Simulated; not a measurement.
The input:

```
crystal:
  lattice:
    - [8.6438581907, 0.0, 0.0]
    - [0.0, 6.1121307423, 0.0]
    - [0.0, 0.0, 26.6128936431]
  atoms:
    - { symbol: In, position: [0.25, 0.5, 0.3006061688] }
    - { symbol: In, position: [0.75, 0.5, 0.3006061688] }
    - { symbol: As, position: [0.5, 0.25, 0.3006061688] }
    - { symbol: As, position: [0.0, 0.25, 0.3006061688] }
    - { symbol: In, position: [0.5, 0.0, 0.3818060781] }
    - { symbol: In, position: [0.0, 0.0, 0.3818060781] }
    - { symbol: As, position: [0.75, 0.75, 0.3818060781] }
    - { symbol: As, position: [0.25, 0.75, 0.3818060781] }
    - { symbol: In, position: [0.7515985859, 0.4830049592, 0.4613470603] }
    - { symbol: In, position: [0.2436853004, 0.5233119914, 0.4703241214] }
    - { symbol: As, position: [0.0050508051, 0.2487578836, 0.4639793915] }
    - { symbol: As, position: [0.4924297795, 0.2543721982, 0.4644768827] }
    - { symbol: In, position: [0.0118571787, 0.0040308586, 0.545855378] }
    - { symbol: In, position: [0.4806467379, -0.0464281917, 0.5348194773] }
    - { symbol: As, position: [0.2416927536, 0.7231773953, 0.5608619762] }
    - { symbol: As, position: [0.7551312825, 0.7473840281, 0.5406421153] }
    - { symbol: O, position: [0.9626572788, 0.2473247884, 0.6072791373] }
    - { symbol: O, position: [0.9520542521, 0.4504708142, 0.592890235] }
    - { symbol: O, position: [0.7482474208, 0.5397001418, 0.5869476123] }
basis:
  ecutwfc: 420
kpoints:
  mp_grid: { grid: [2, 3, 1] }
hamiltonian:
  xc: pbe
  dispersion: d3bj
scf:
  occupations: { method: gaussian, width: 0.1 }
output:
  forces: true
  eigenvalues: true
  write_density: true
  volumetric_format: npy
efield:
  axis: 3
  dipole_correction: true
  ramp_width: 0.04
```

Command:
```bash
dft run input.yaml --threads 4 --pin off --max-ram 10240MiB --backend cpu --events-out ev --progress --plain --runs-dir out
```

What does the potential across the slab give for the band edges against vacuum?

From the vacuum level at the right face the ionisation potential is 5.73 eV and the electron affinity 5.39 eV; at the left face they are 4.58 and 4.24 eV. The slab's gap, their difference before rounding, is 0.34 eV. The vacuum level is 1.16 eV higher at the right than at the left, so the slab carries a dipole along its normal; the ramp in the vacuum, at or near the edge of the plot, is the dipole correction that keeps each side flat. The outermost atoms are 8.2 Å apart, which leaves 18.5 Å of vacuum in a cell 26.6 Å high.

The atoms aren't at rest in this cell (largest force 1.3 eV/Å), so the relaxed material can differ.

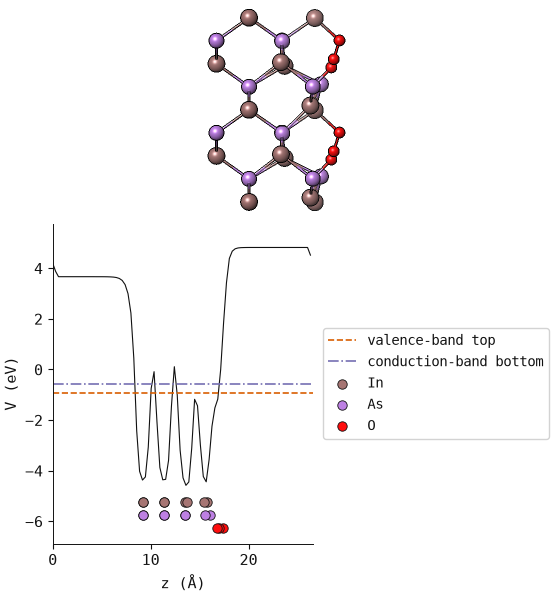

Plane-averaged electrostatic potential energy of an electron across the slab; circles at the bottom mark the heights of the atoms. The structure is drawn too.

Run time: the PBE+D3(BJ) single point behind this (19 atoms in its input) took 7.9 s on 4 threads of AMD EPYC 9R45 (Zen 5), with a peak memory of 3.2 GiB. The host was shared, and the program was a development build.
